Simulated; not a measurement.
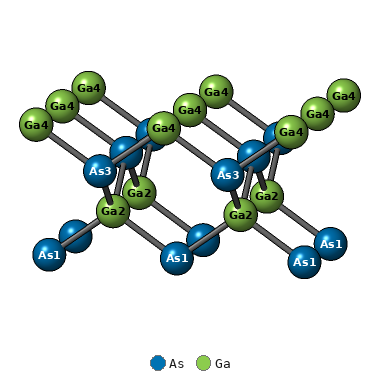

The system is C on a GaAs(100) slab cut from the F-43m phase, its upper half relaxed before the scan (4 atoms of substrate and one adsorbate in a 1 × 1 cell); the picture shows it without the atoms that are moved over the map. C is moved along a line over the surface and along the normal, above a rigid substrate. First axis: position of C5 along the first surface vector, from above Ga4. Second axis: height of C5 above the plane of Ga4. The scan uses a 6 × 8 grid; 24 points were computed and 11 follow by symmetry. At 13 points there is no value (left out of the scan, as a rule where atoms come close). Points are written as (first, second). All energies are given in eV relative to the lowest grid point. Energies and slopes of some neighbouring points disagree (a jump in structure or state, or too coarse a mesh). Theory: DFT PBE, scalar-relativistic, plane waves, PAW. Settings: cutoff 420 eV, k-mesh 7×7×1, gaussian smearing 0.05 eV, spin-polarised.

Range: position of C5 along the first surface vector from 0.00 to 3.39 Å; height of C5 above the plane of Ga4 from 0.11 to 3.73 Å.

What will the energy surface look like?

Answer. The lowest grid point is at (2.03 Å, 0.62 Å) [nearest 1 As at 2.03 Å]. Some other grid points that lie below all their computed neighbours, which need not make them true minima: (0.00 Å, 2.13 Å) [nearest 1 Ga at 2.13 Å] (1.46 eV higher). The highest grid point, (2.03 Å, 3.73 Å), lies 3.42 eV above the lowest.

```csv
"second ↓, first →",0.00,0.68,1.35,2.03,2.71,3.39
3.73,3.30,3.33,3.39,3.42,3.39,3.33
3.03,2.80,2.88,3.06,3.16,3.06,2.88
2.53,2.11,2.27,2.62,2.81,2.62,2.27
2.13,1.46,1.62,2.09,2.38,2.09,1.62
1.63,2.30,1.57,1.22,1.60,1.22,1.57
1.12,–,–,0.90,0.66,0.90,–
0.62,–,–,–,0.00,–,–
0.11,–,–,–,2.27,–,–
```

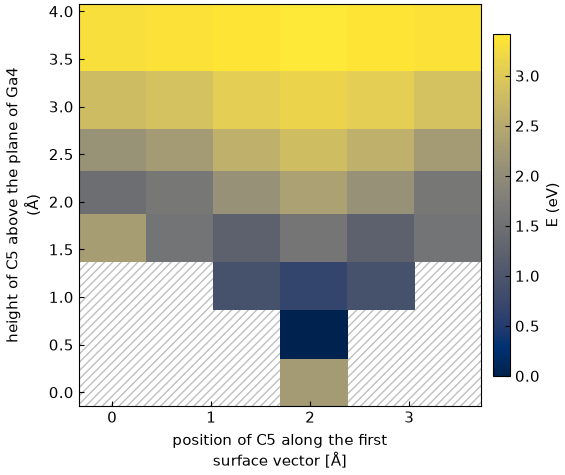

In the figure: one coloured cell a grid point, hatched blanks where no value was computed.

Time for the 24 points that were run: 31 min on 2 threads of Arm Neoverse N1, with other jobs on the host.

PAW datasets: the set soft_1.
